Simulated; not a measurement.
## Single-point calculation, with input and output: WS2F2 (charge +1)

System: WS2F2, charge +1, multiplicity 2.
Method: UKS PBE0-D4/def2-TZVP.

The geometry comes from this level: PBE-D4/def2-SVP.

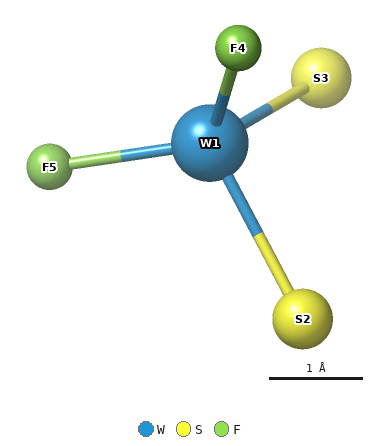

**Figure 1.** The structure as given in the input (ball-and-stick view, seen at a tilt; atoms are numbered from 1 in the order of the input). Sticks mark near contacts.

Input file:
```yaml
crystal:
  periodic: [false, false, false]
  atoms:
    - {symbol: W, position_ang: [-0.169104, 0.000507, -0.118398]}
    - {symbol: S, position_ang: [0.102748, -0.017132, 2.024947]}
    - {symbol: S, position_ang: [1.937983, 0.011044, -0.596120]}
    - {symbol: F, position_ang: [-0.940629, 1.583436, -0.641596]}
    - {symbol: F, position_ang: [-0.930997, -1.577845, -0.668834]}
basis:
  gaussian: {orbitals: def2-TZVP, initial_orbitals: start.molden}
total_charge: 1
magnetization: {spin_polarized: true, initial_magnetization: 1}
hamiltonian: {xc: pbe0, dispersion: d4}
scf: {omitted_lower_state_checks: [starts]}
output: {orbitals: {seedname: orbitals}}
```

Launch command:
```bash
dft run in.yaml --threads 4 --pin off --events-out ev --progress --plain --max-ram 3916MiB
```

What the program printed:
```
Functional definition: PBE0
  name "PBE0"
  cite "Adamo & Barone, J. Chem. Phys. 110, 6158 (1999) doi:10.1063/1.478522"
  cite "Perdew, Burke & Ernzerhof, Phys. Rev. Lett. 77, 3865 (1996) doi:10.1103/PhysRevLett.77.3865"
  parent pbe
  parameter a = 0.25
  parameter kappa = 0.804
  parameter beta = 0.06672455060314922
  exchange = (1 - a)*pbe_x(kappa = kappa, mu = beta*pi^2/3) + a*exact_x
  correlation = pbe_c(beta = beta)
these checks for a lower state are left out or cut short: starts
1254 factors; their error is unknown
mean field evaluation 1: about -28912.1828 eV, gradient 1.5e2 eV
mean field evaluation 2: about -28916.3123 eV, gradient 5.0e0 eV
mean field evaluation 4: about -28916.4902 eV, gradient 3.0e-3 eV
mean field evaluation 8: about -28916.5721 eV, gradient 1.7e-5 eV
mean field -28916.57211710 eV, -1062.6644249468 hartree, gradient 1.7e-5 eV, S^2 0.817604; 0 other end points of the search recorded, 0 dependent functions left out
reference -28916.57214633 eV, -1062.6644260209 hartree; 32, 31 occupied and 144, 145 virtual orbitals, 1254 factors
Total energy: -28916.71923827 eV, -1062.6698315501 hartree
Checks for a lower state left out: starts
```

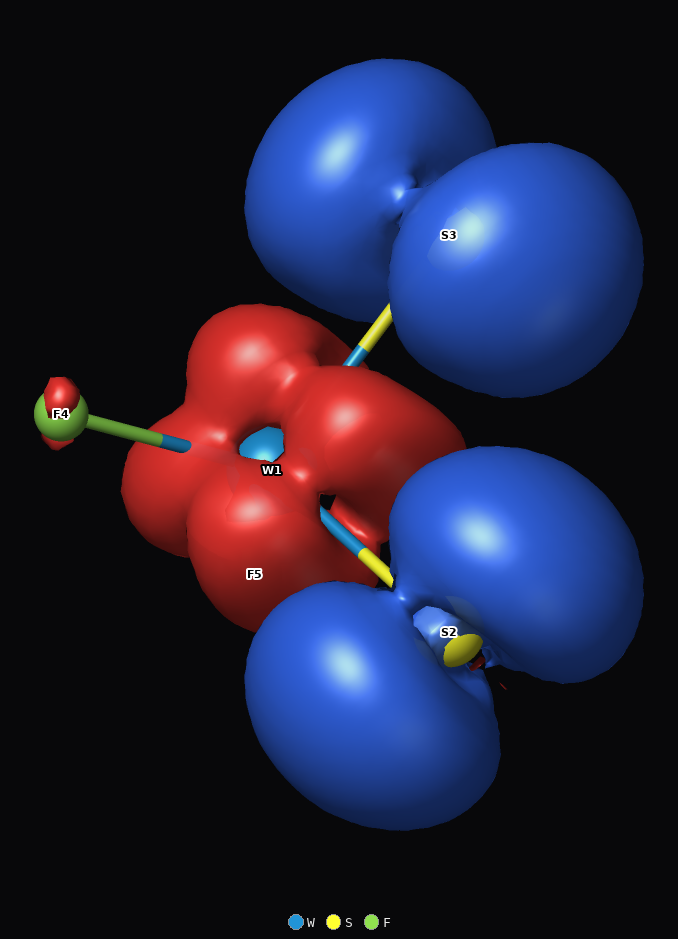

**Figure 2.** Isosurfaces of the spin density at +0.02 (blue) and −0.02 e/Å³ (red), seen at a tilt. The unpaired spin (1 electron) lies mostly on S2 (about 0.6) and S3 (about 0.6), in electrons by Hirshfeld's partition, with opposite, polarisation-induced spin on W1.

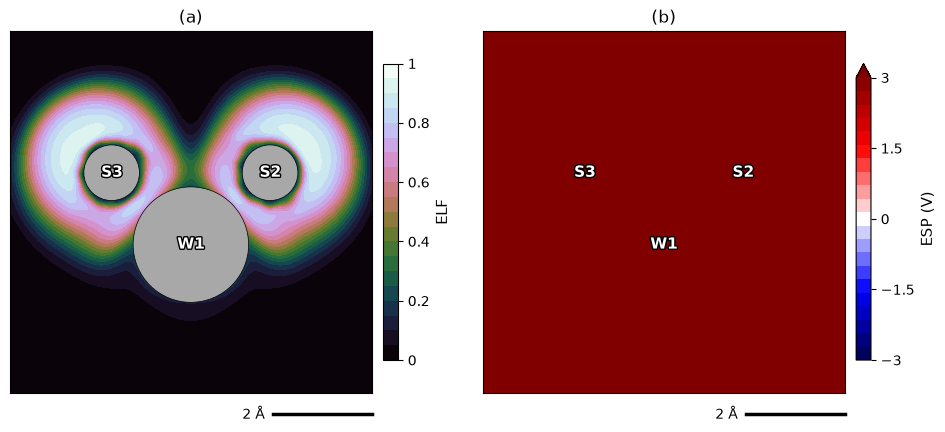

**Figure 3.** (a) ELF; (b) electrostatic potential on the plane of atoms S2, W1 and S3. Grey discs, where drawn, cover atomic cores. W–S (2.16 Å): the ELF peaks at about 0.80 in the valence shell of S, 0.9 Å from its nucleus, and is about 0.50 at the midpoint. The potential has no marked negative region in this plane.

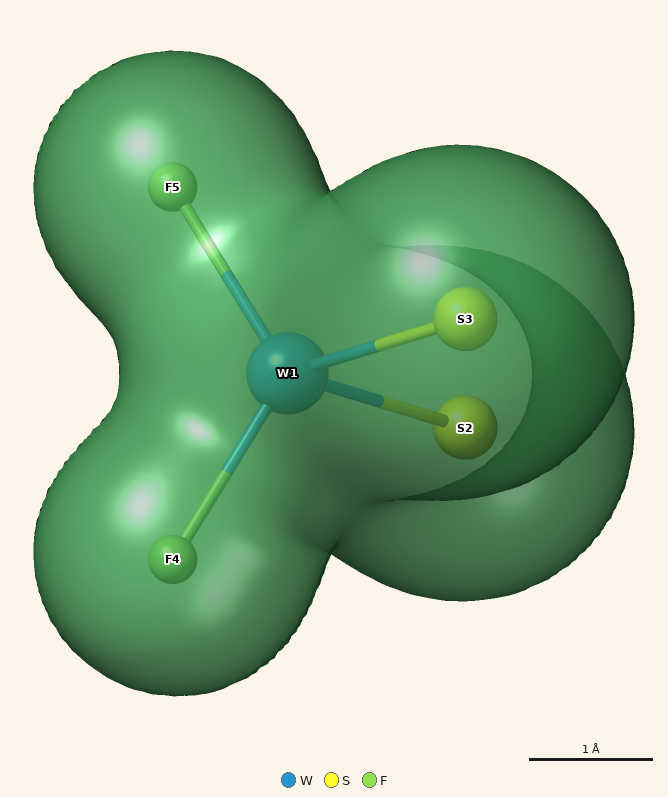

**Figure 4.** Isosurface of the total electron density at 0.1 e/Å³ (green), seen from the side. At this value the surface is in one piece. On the grid the lowest density along these lines, outside the cores, is 1.1 e/Å³ (W–F, 1.84 Å) and 1 e/Å³ (W–S, 2.16 Å).

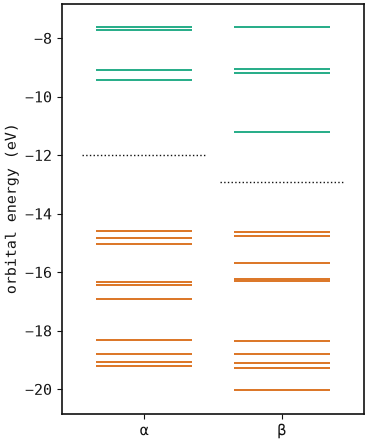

**Figure 5.** Orbital energies near the frontier for α and β spins; the dotted line parts filled from empty levels, and levels within 0.02 eV of each other stand side by side. α: highest filled −14.60 eV, lowest empty −9.42 eV, 5.18 eV apart; β: highest filled −14.63 eV, lowest empty −11.22 eV, 3.41 eV apart.

Summary:

```tsv
quantity	value
outcome	converged
total energy	−28916.7192 eV
mean-field energy	−28916.5721 eV
dispersion energy	−0.1471 eV
⟨S²⟩	0.818
SCF solution under orbital rotations	stable
HOMO (either spin)	−14.60 eV
LUMO (either spin)	−11.22 eV
hardware	4 threads of Arm Neoverse N1, 45 GiB of memory available, shared host
wall time	8.5 s (CPU time 32 s)
peak memory	0.59 GiB
```
